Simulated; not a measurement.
**Magnetic state of Fe3Si from several starts**

A self-consistent run ends on one state, which hangs on the start. Several orders of Fe3Si are therefore started and their energies compared.

Main program and level: unnamed code; PBEsol; plane-wave spin-polarised DFT, collinear, default PAW files, self-consistent single point.

**1. The structure**

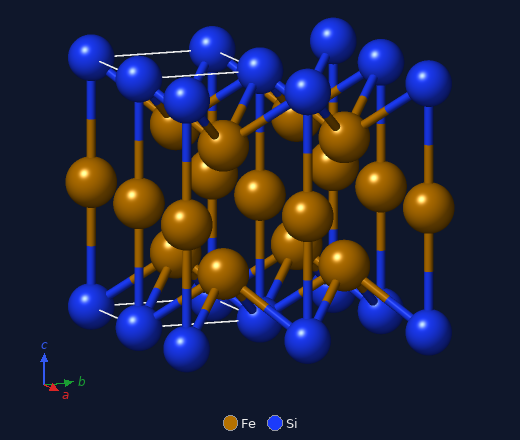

The cell as given, slightly off an axis (iron orange, silicon blue). 2×2×1 cells are drawn. Some periodic images of atoms are drawn too.

**2. Order 1, typed as ferro +++**

A self-consistent run from these starting moments shows which magnetic state they lead to.

All moments start parallel, the simplest order.

input.yaml

```yaml
crystal:
  lattice:
    - [2.835638, 0.0, 0.0]
    - [0.0, 2.835638, 0.0]
    - [0.0, 0.0, 5.507041]
  atoms:
    - { symbol: Fe, position: [0.5, 0.5, 0.757765], spin: 2.8 }
    - { symbol: Fe, position: [0.0, 0.0, 0.5], spin: 2.8 }
    - { symbol: Fe, position: [0.5, 0.5, 0.242235], spin: 2.8 }
    - { symbol: Si, position: [0.0, 0.0, 0.0] }
magnetization:
  spin_polarized: true
kpoints:
  mp_grid: { grid: [12, 12, 6] }
hamiltonian:
  xc: pbesol
scf:
  occupations: { method: fermi_dirac, width: 0.15 }
  lower_state_search: "off"
checkpoint:
  write: ground.run
  compress: false
  write_wavefunctions: false
  write_every: 100000
```

The run is started by

```bash
> dft run input.yaml --threads 2 --pin off --max-ram 5120MiB --backend cpu --events-out ev --progress --plain --runs-dir out
```

Numbers of over 12 decimals in the logs are rounded to 6 here.

Output:

```text
Engine: dft, aarch64-unknown-linux-gnu
Pseudopotentials: kind: paw
Pseudopotential: Fe, paw, valence charge 16, recommended cutoff 420 eV (normal), Fe.paw
Pseudopotential: Si, paw, valence charge 4, recommended cutoff 420 eV (normal), Si.paw
Functional definition: PBEsol
  exchange = pbesol_x
  correlation = pbesol_c
Crystal: 4 atoms, lattice volume = 44.281 Å³
Basis set: ecut = 420 eV, 871 PW (Γ)
Bands: 37, of which v1, the nominal top of the filled ones, is band 26 counted from 1 (25 counted from 0)
Symmetry: 16 space group operations
Space group: P4/mmm (ITA 123), of the structure as read, at distance tolerance 3.5e-5 Å
Magnetic group: BNS 123.339 (UNI 999), of the structure as read, at distance tolerance 3.5e-5 Å
k-points: 112 of 864
Non-local potential: Fe, projectors of the file, l = 0: 3, l = 1: 2, l = 2: 3, l = 3: 1
Non-local potential: Si, projectors of the file, l = 0: 2, l = 1: 2, l = 2: 2
PAW form: soft (Blöchl's): semilocal exchange-correlation on the pseudo side does not see the compensation charge
PAW frozen core: Fe, regenerated for the run's functional, and the local potential with it (the file was generated under x = pbe(κ = 0.804, μ = 0.219515), c = pbe(β = 0.066725))
PAW frozen core: Si, regenerated for the run's functional, and the local potential with it (the file was generated under x = pbe(κ = 0.804, μ = 0.219515), c = pbe(β = 0.066725))
PAW one-centre angular grid: Fe, 590 points (default); XC on 64 Gauss nodes
PAW one-centre angular grid: Si, 110 points (default); XC on 64 Gauss nodes
Initial density: superposition of atomic densities (chi_scale 0.1, normalization cell)
Starting moments: Σ|m| = 8.4 μB on 3 of 4 sites
Initial wavefunctions: pseudopotential atomic-orbital guess
Functional: x = pbesol(κ = 0.804, μ = 0.123457), c = pbesol(β = 0.046)
iter 1 solved again at ethr=2.32e-3 eV; its pass at ethr=3.10e-3 eV (dr2=1.21e0 eV) is discarded
SCF iter   1: F=—  HF=-13968.896000 eV  |F-HF|=—  |Δ(HF+E_count)|=         —  Δρ=7.35e-2 (↑7.35e-2 ↓5.47e-2)  dr2=1.21e0  dr2_m=1.36e0  M=6.188 μB ∫|m|=6.466 μB  β_m=0.30  ethr=2.32e-3  ⟨swp⟩=1.0  Hψ=39706  notcnv=0
preconditioner: auto → Kerker (q_TF=auto, 2.802 Å⁻¹)  [metal: Δε(μ)=0.001 eV  Ē_g=8.354 eV  σ=0.150 eV  W_gap=0.00  n_scr=16 (ndim 8)  ℏωp=29.5 eV  f_vac=0.000  D(μ)=3.72/eV (n_scr^D=46)]
spin=Collinear: Kerker preconditioning applied to the charge; magnetization (m = ρ↑ − ρ↓) channel mixes plain (no charge-response kernel on spin).
SCF iter   2: F=—  HF=-13969.041782 eV  |F-HF|=—  |Δ(HF+E_count)|=   1.46e-1  Δρ=5.65e-2 (↑5.65e-2 ↓3.72e-2)  dr2=8.69e-1  dr2_m=7.77e-1  M=6.042 μB ∫|m|=6.369 μB  β_m=0.30  ethr=2.32e-3  ⟨swp⟩=2.0  Hψ=10218  notcnv=0
SCF iter   3: F=—  HF=-13969.138977 eV  |F-HF|=—  |Δ(HF+E_count)|=   9.72e-2  Δρ=4.84e-2 (↑4.13e-2 ↓4.84e-2)  dr2=6.39e-1  dr2_m=6.87e-1  M=5.840 μB ∫|m|=6.222 μB  β_m=0.30  ethr=1.67e-3  ⟨swp⟩=2.0  Hψ=10855  notcnv=0  defer=105
SCF iter   4: F=—  HF=-13969.099453 eV  |F-HF|=—  |Δ(HF+E_count)|=   3.95e-2  Δρ=3.32e-2 (↑3.32e-2 ↓2.75e-2)  dr2=1.73e-1  dr2_m=3.51e-1  M=5.773 μB ∫|m|=6.173 μB  β_m=0.30  ethr=1.23e-3  ⟨swp⟩=2.2  Hψ=12182  notcnv=0  defer=228
SCF iter   5: F=—  HF=-13969.144995 eV  |F-HF|=—  |Δ(HF+E_count)|=   4.55e-2  Δρ=2.86e-2 (↑2.51e-2 ↓2.86e-2)  dr2=7.10e-3  dr2_m=2.90e-1  M=5.663 μB ∫|m|=6.091 μB  β_m=0.30  ethr=3.33e-4  ⟨swp⟩=2.0  Hψ=12429  notcnv=0  defer=283
SCF iter   6: F=—  HF=-13969.183536 eV  |F-HF|=—  |Δ(HF+E_count)|=   3.85e-2  Δρ=2.56e-2 (↑2.17e-2 ↓2.56e-2)  dr2=1.22e-2  dr2_m=2.26e-1  M=5.567 μB ∫|m|=6.009 μB  β_m=0.30  ethr=1.36e-5  ⟨swp⟩=2.0  Hψ=10700  notcnv=0  defer=294
SCF iter   7: F=—  HF=-13969.209373 eV  |F-HF|=—  |Δ(HF+E_count)|=   2.58e-2  Δρ=2.07e-2 (↑1.97e-2 ↓2.07e-2)  dr2=2.81e-3  dr2_m=1.65e-1  M=5.490 μB ∫|m|=5.939 μB  β_m=0.30  ethr=1.36e-5  ⟨swp⟩=1.5  Hψ=9127  notcnv=0  defer=296
SCF iter   8: F=—  HF=-13969.228053 eV  |F-HF|=—  |Δ(HF+E_count)|=   1.87e-2  Δρ=1.79e-2 (↑1.71e-2 ↓1.79e-2)  dr2=1.59e-3  dr2_m=1.24e-1  M=5.421 μB ∫|m|=5.874 μB  β_m=0.30  ethr=5.41e-6  ⟨swp⟩=2.2  Hψ=11291  notcnv=0  defer=298
SCF iter   9: F=—  HF=-13969.241050 eV  |F-HF|=—  |Δ(HF+E_count)|=   1.30e-2  Δρ=1.52e-2 (↑1.52e-2 ↓1.51e-2)  dr2=2.22e-4  dr2_m=9.34e-2  M=5.361 μB ∫|m|=5.815 μB  β_m=0.30  ethr=3.06e-6  ⟨swp⟩=2.3  Hψ=11561  notcnv=0  defer=298
[...]
spin-set hold released at iteration 12 (site moments contracting): the magnetisation degrees of freedom join the quasi-Newton model from the next iteration; the mixer history was flushed
[...]
SCF iter  14: F=—  HF=-13969.284963 eV  |F-HF|=—  |Δ(HF+E_count)|=   1.74e-2  Δρ=2.10e-2 (↑6.31e-3 ↓2.10e-2)  dr2=2.39e-1  dr2_m=4.90e-2  M=5.080 μB ∫|m|=5.525 μB  β_m=0.12  ethr=4.27e-7  ⟨swp⟩=3.0  Hψ=18304  notcnv=0  defer=296  recentre
SCF iter  15: F=—  HF=-13969.271926 eV  |F-HF|=—  |Δ(HF+E_count)|=   1.30e-2  Δρ=9.29e-3 (↑9.29e-3 ↓7.40e-3)  dr2=1.39e-3  dr2_m=2.80e-2  M=5.122 μB ∫|m|=5.559 μB  β_m=0.25  ethr=4.27e-7  ⟨swp⟩=2.9  Hψ=17647  notcnv=0  defer=299
SCF iter  16: F=—  HF=-13969.282499 eV  |F-HF|=—  |Δ(HF+E_count)|=   1.06e-2  Δρ=4.37e-3 (↑4.37e-3 ↓3.87e-3)  dr2=6.00e-4  dr2_m=6.62e-3  M=4.950 μB ∫|m|=5.364 μB  β_m=0.44  ethr=4.27e-7  ⟨swp⟩=2.8  Hψ=16053  notcnv=0  defer=301
SCF iter  17: F=—  HF=-13969.286156 eV  |F-HF|=—  |Δ(HF+E_count)|=   3.66e-3  Δρ=9.72e-4 (↑9.72e-4 ↓9.71e-4)  dr2=3.07e-4  dr2_m=2.91e-4  M=4.776 μB ∫|m|=5.161 μB  β_m=0.72  ethr=4.27e-7  ⟨swp⟩=2.8  Hψ=15830  notcnv=0  defer=302
SCF iter  18: F=—  HF=-13969.286396 eV  |F-HF|=—  |Δ(HF+E_count)|=   2.40e-4  Δρ=8.54e-4 (↑2.01e-4 ↓8.54e-4)  dr2=3.43e-4  dr2_m=7.76e-5  M=4.750 μB ∫|m|=5.126 μB  β_m=0.86  ethr=4.27e-7  ⟨swp⟩=2.1  Hψ=11520  notcnv=0  defer=303
SCF iter  19: F=—  HF=-13969.286406 eV  |F-HF|=—  |Δ(HF+E_count)|=   1.05e-5  Δρ=2.14e-4 (↑8.20e-5 ↓2.14e-4)  dr2=2.36e-5  dr2_m=5.01e-6  M=4.741 μB ∫|m|=5.112 μB  β_m=0.88  ethr=4.27e-7  ⟨swp⟩=1.6  Hψ=9956  notcnv=0  defer=303
SCF iter  20: F=—  HF=-13969.286404 eV  |F-HF|=—  |Δ(HF+E_count)|=   1.71e-6  Δρ=1.39e-4 (↑9.01e-5 ↓1.39e-4)  dr2=2.22e-5  dr2_m=2.91e-7  M=4.746 μB ∫|m|=5.117 μB  β_m=0.88  ethr=4.54e-8  ⟨swp⟩=2.0  Hψ=10411  notcnv=0  defer=303
SCF iter  21: F=—  HF=-13969.286403 eV  |F-HF|=—  |Δ(HF+E_count)|=   1.21e-6  Δρ=2.78e-5 (↑2.31e-5 ↓2.78e-5)  dr2=8.37e-7  dr2_m=3.21e-8  M=4.746 μB ∫|m|=5.117 μB  β_m=0.74  ethr=4.28e-8  ⟨swp⟩=1.0  Hψ=7981  notcnv=0  defer=303
SCF iter  22: F=—  HF=-13969.286403 eV  |F-HF|=—  |Δ(HF+E_count)|=   6.02e-8  Δρ=1.30e-5 (↑4.39e-6 ↓1.30e-5)  dr2=1.40e-7  dr2_m=1.30e-8  M=4.745 μB ∫|m|=5.117 μB  β_m=0.71  ethr=1.61e-9  ⟨swp⟩=1.4  Hψ=8481  notcnv=0  defer=303
SCF iter  23: F=-13969.286403 eV  HF=-13969.286403 eV  |F-HF|=8.37e-8  |Δ(HF+E_count)|=  8.08e-10  Δρ=9.14e-6 (↑4.23e-6 ↓9.14e-6)  dr2=8.51e-8  dr2_m=4.09e-9  M=4.745 μB ∫|m|=5.117 μB  ethr=1.92e-10  ⟨swp⟩=2.0  Hψ=14907  notcnv=0
SCF 1 converged in 23 iterations: F = -13969.286403 eV  dr2 = 8.51e-8
  greatest PAW one-centre occupation: 1.002 electrons in one spin orbital (limit 2), on the Fe atom at site 1 (counted from 0), in its partial waves of l = 1
SCF converged after 23 iterations
Magnetization: 4.7453 μB (28.3727 up, 23.6273 down)
Absolute magnetization: 5.1175 μB (∫|ρ↑−ρ↓|, with the PAW one-centre terms)
Spin contamination: 0.0932 ħ² per cell (⟨S²⟩ above its minimum at these occupations)
Per-site moments (μB) at R_I (Å): [(1.146518, 0.993429), (2.581314, 1.013396), (1.146518, 0.993429), (-0.051887, 0.993429)]
Free energy (F): -13969.286403 eV
Harris-Foulkes:  -13969.286403 eV  (|F-HF|=8.37e-8)
Internal energy: -13969.004449 eV  (E = F + TS)
E sigma→0 (E₀):  -13969.145426 eV
Entropy (-TS):   -0.281955 eV (-70.489 meV/atom)
Fermi energy:    17.875265 eV
--- Per-component energies (eV) ---
  E_band       = -622.176523
  E_kinetic    = 1104.966170
  E_local      = -7242.822274  (includes V_loc(G=0)·N_el)
  E_nonlocal   = 679.870863
  E_hartree    = 3117.655074
  E_xc         = -410.359461
  E_vxc        = -506.898576  (∫ρ·V_xc dr)
  E_paw        = -4502.146802  (= ΣΔE_a)
  E_vpaw       = -892.602388  (= ΣTr[D̂ρ^β])
  E_aug_tail   = 0.002539  (compensation charges beyond the density's cutoff)
  E_ewald      = -6716.739724
  E_core_change = 0.569166  (= ΣΔE_core)
  E_smearing   = -0.281955  (= −TS)
  E_closure    = 0.000000  (closes the sum)
  Σ components = -13969.286403   (vs F -13969.286403, Δ=0.00e0)
```

Run time: 20 s. Hardware: 2 threads of Arm Neoverse V1, shared host; peak memory 0.49 GiB.

Site moment by atom:

| atom | site moment (μB) |
| --- | --- |
| Fe1 | 1.15 |
| Fe2 | 2.58 |
| Fe3 | 1.15 |
| Si4 | -0.05 |

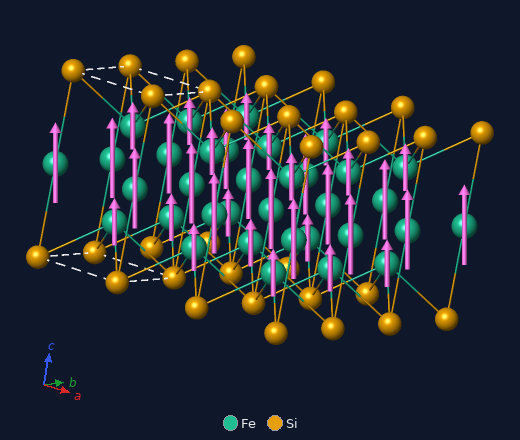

Site moment as arrows, the longest 2.58 μB. Up and down stand for the sign. Arrows give size and sign along the axis of quantisation, drawn up and down the page. Each arrow also spans its atom, so small moments look longer than they are. 3×3×1 cells are drawn. Some periodic images of atoms are drawn too.

The run ends ferromagnetic, with moments up to 2.58 μB.

**3. Run 2 (antiferro q=(1/2,1/2,1/2) +−+−+−)**

Wavevectors q are in fractions of the reciprocal vectors of the first cell as typed.

Now an order with opposed moments, at the same cutoff and smearing.

This order needs a doubled cell of 8 atoms.

input.yaml, the sections that differ from step 2:

```yaml
crystal:
  lattice:
    - [5.671276, 0.0, 0.0]
    - [2.835638, 2.835638, 0.0]
    - [2.835638, 0.0, 5.507041]
  atoms:
    - { symbol: Fe, position: [0.6211175, 0.5, 0.757765], spin: 2.8 }
    - { symbol: Fe, position: [0.1211175, 0.5, 0.757765], spin: -2.8 }
    - { symbol: Fe, position: [0.75, 0.0, 0.5], spin: 2.8 }
    - { symbol: Fe, position: [0.25, 0.0, 0.5], spin: -2.8 }
    - { symbol: Fe, position: [0.8788825, 0.5, 0.242235], spin: 2.8 }
    - { symbol: Fe, position: [0.3788825, 0.5, 0.242235], spin: -2.8 }
    - { symbol: Si, position: [0.0, 0.0, 0.0] }
    - { symbol: Si, position: [0.5, 0.0, 0.0] }
kpoints:
  mp_grid: { grid: [12, 12, 12] }
# magnetization, hamiltonian, scf, checkpoint: as in step 2
```

Output:

```text
band count auto-derived: 74 (N_el = 104.0; filled up to band 52; 73 by the electrons, moments and atoms)
[...]
Crystal: 8 atoms, lattice volume = 88.563 Å³
Basis set: ecut = 420 eV, 1727 PW (Γ)
Bands: 74, of which v1, the nominal top of the filled ones, is band 52 counted from 1 (51 counted from 0)
Symmetry: 8 space group operations
[...]
k-points: 280 of 1728
[...]
Starting moments: Σ|m| = 16.8 μB on 6 of 8 sites
Starting magnetic order: antiferromagnet; a translation exchanges its spin sublattices: spin-degenerate at every k-point
[...]
SCF iter   1: F=—  HF=-27936.916216 eV  |F-HF|=—  |Δ(HF+E_count)|=         —  Δρ=9.06e-2 (↑9.06e-2 ↓9.06e-2)  dr2=3.74e0  dr2_m=5.43e0  M=0.000 μB ∫|m|=11.704 μB  β_m=0.30  ethr=3.10e-3  ⟨swp⟩=5.0  Hψ=73200  notcnv=0  defer=240
[...]
SCF iter  26: F=-27938.245457 eV  HF=-27938.245457 eV  |F-HF|=4.36e-8  |Δ(HF+E_count)|=   1.22e-7  Δρ=4.44e-6 (↑4.44e-6 ↓4.44e-6)  dr2=5.16e-8  dr2_m=9.22e-10  M=0.000 μB ∫|m|=5.646 μB  ethr=9.62e-11  ⟨swp⟩=2.0  Hψ=47672  notcnv=0
SCF 1 converged in 26 iterations: F = -27938.245457 eV  dr2 = 5.16e-8
[...]
SCF converged after 26 iterations
Magnetization: 0.0000 μB (52.0000 up, 52.0000 down)
Absolute magnetization: 5.8098 μB (∫|ρ↑−ρ↓|, with the PAW one-centre terms)
[...]
Per-site moments (μB) at R_I (Å): [(-1.4372666644107212e-5, 0.993429), (1.4372666644195322e-5, 0.993429), (2.525573, 1.013396), (-2.525573, 1.013396), (-1.4372666644088338e-5, 0.993429), (1.4372666643922377e-5, 0.993429), (-1.4983987594609425e-16, 0.993429), (1.498398759460944e-16, 0.993429)]
Free energy (F): -27938.245457 eV
[...]
Internal energy: -27937.628659 eV  (E = F + TS)
E sigma→0 (E₀):  -27937.937058 eV
Entropy (-TS):   -0.616798 eV (-77.100 meV/atom)
Fermi energy:    17.991251 eV
[...]
```

Wall time 2.5 min (2 threads); peak memory 1.9 GiB; 4.9 min of CPU time.

Site moment by atom:

| atom | site moment (μB) |
| --- | --- |
| Fe1 | 0.00 |
| Fe2 | 0.00 |
| Fe3 | 2.53 |
| Fe4 | -2.53 |
| Fe5 | 0.00 |
| Fe6 | 0.00 |
| Si7 | 0.00 |
| Si8 | 0.00 |

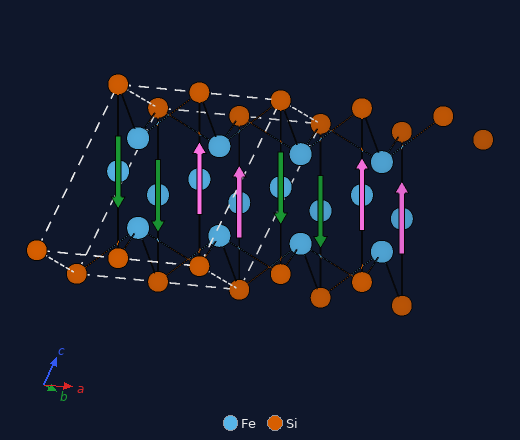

Site moment as arrows, the longest 2.53 μB. Up and down stand for the sign. Arrows give size and sign along the axis of quantisation, drawn up and down the page. The two directions have two colours. Bonds to atoms that aren't drawn are left out. 2×1×1 cells are drawn. Some periodic images of atoms are drawn too.

The run ends antiferromagnetic, with moments up to 2.53 μB; some typed moments fell under 0.15 μB, 40.9 meV an atom above the first run in free energy.

**4. Order 3, typed as antiferro q=(0,0,1/2) +−−++−**

The density is converged from the given moments; the state reached depends on that start.

This order needs a doubled cell of 8 atoms.

This run holds the same structure in another cell (a 5.671 → 2.836 Å, b 4.010 → 2.836 Å, c 6.194 → 11.014 Å, α 71.1 → 90.0°, β 62.8 → 90.0°, γ 45.0 → 90.0°).

input.yaml, the sections that differ from step 3:

```yaml
crystal:
  lattice:
    - [2.835638, 0.0, 0.0]
    - [0.0, 2.835638, 0.0]
    - [0.0, 0.0, 11.014082]
  atoms:
    - { symbol: Fe, position: [0.5, 0.5, 0.3788825], spin: 2.8 }
    - { symbol: Fe, position: [0.5, 0.5, 0.8788825], spin: -2.8 }
    - { symbol: Fe, position: [0.0, 0.0, 0.25], spin: -2.8 }
    - { symbol: Fe, position: [0.0, 0.0, 0.75], spin: 2.8 }
    - { symbol: Fe, position: [0.5, 0.5, 0.1211175], spin: 2.8 }
    - { symbol: Fe, position: [0.5, 0.5, 0.6211175], spin: -2.8 }
    - { symbol: Si, position: [0.0, 0.0, 0.0] }
    - { symbol: Si, position: [0.0, 0.0, 0.5] }
kpoints:
  mp_grid: { grid: [12, 12, 3] }
# magnetization, hamiltonian, scf, checkpoint: as in step 3
```

Output:

```text
[...]
Crystal: 8 atoms, lattice volume = 88.563 Å³
Basis set: ecut = 420 eV, 1745 PW (Γ)
Bands: 74, of which v1, the nominal top of the filled ones, is band 52 counted from 1 (51 counted from 0)
Symmetry: 16 space group operations
[...]
k-points: 56 of 432
[...]
Starting moments: Σ|m| = 16.8 μB on 6 of 8 sites
[...]
Per-site moments (μB) at R_I (Å): [(-1.210274, 0.993429), (1.210343, 0.993429), (-2.595590, 1.013396), (2.595579, 1.013396), (-1.210274, 0.993429), (1.210343, 0.993429), (-3.0414352809317992e-6, 0.993429), (-3.04143528027253e-6, 0.993429)]
Free energy (F): -27938.646266 eV
[...]
Internal energy: -27938.139611 eV  (E = F + TS)
E sigma→0 (E₀):  -27938.392939 eV
Entropy (-TS):   -0.506656 eV (-63.332 meV/atom)
Fermi energy:    17.905805 eV
[...]
[key lines of the parts left out:]
SCF converged after 42 iterations
Magnetization: 0.0001 μB (52.0001 up, 51.9999 down)
```

Run time: 85 s. Hardware: 2 threads; peak memory 0.73 GiB.

Site moment by atom:

| atom | site moment (μB) |
| --- | --- |
| Fe1 | -1.21 |
| Fe2 | 1.21 |
| Fe3 | -2.60 |
| Fe4 | 2.60 |
| Fe5 | -1.21 |
| Fe6 | 1.21 |
| Si7 | 0.00 |
| Si8 | 0.00 |

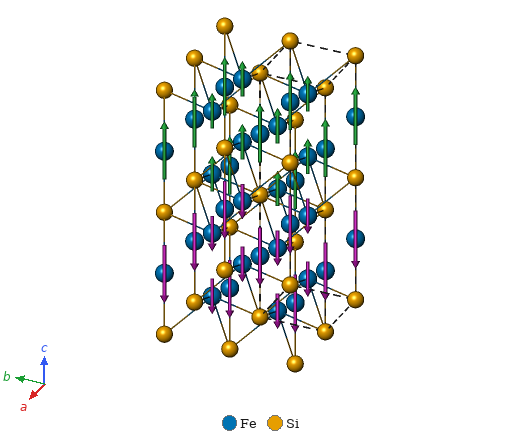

Site moment as arrows, the longest 2.60 μB. Up and down stand for the sign. Arrows give size and sign along the axis of quantisation, drawn up and down the page. The two directions have two colours. 2×2×1 cells are drawn. Some periodic images of atoms are drawn too.

The run ends antiferromagnetic, with moments up to 2.60 μB; some typed moments turned over, 9.18 meV an atom below the first run in free energy.

(Continued in part 2 of 2.)

[Logs and program files are shortened in this print: banners, set-up blocks, solver, clock and traceback lines can be left out without a mark of their own.]

[Logs are printed without paths, hosts, clocks, repeated set-up lines and the standing remarks that a program may print on its own settings, such as how far it seeks lower states.]

[Hosts, paths, dates, database ids (printed as entryN), source tags and the programs' standing remarks are cut or masked in the printed files.]

[Where a cell is said to come from a database of computed structures, the database is the Materials Project.]
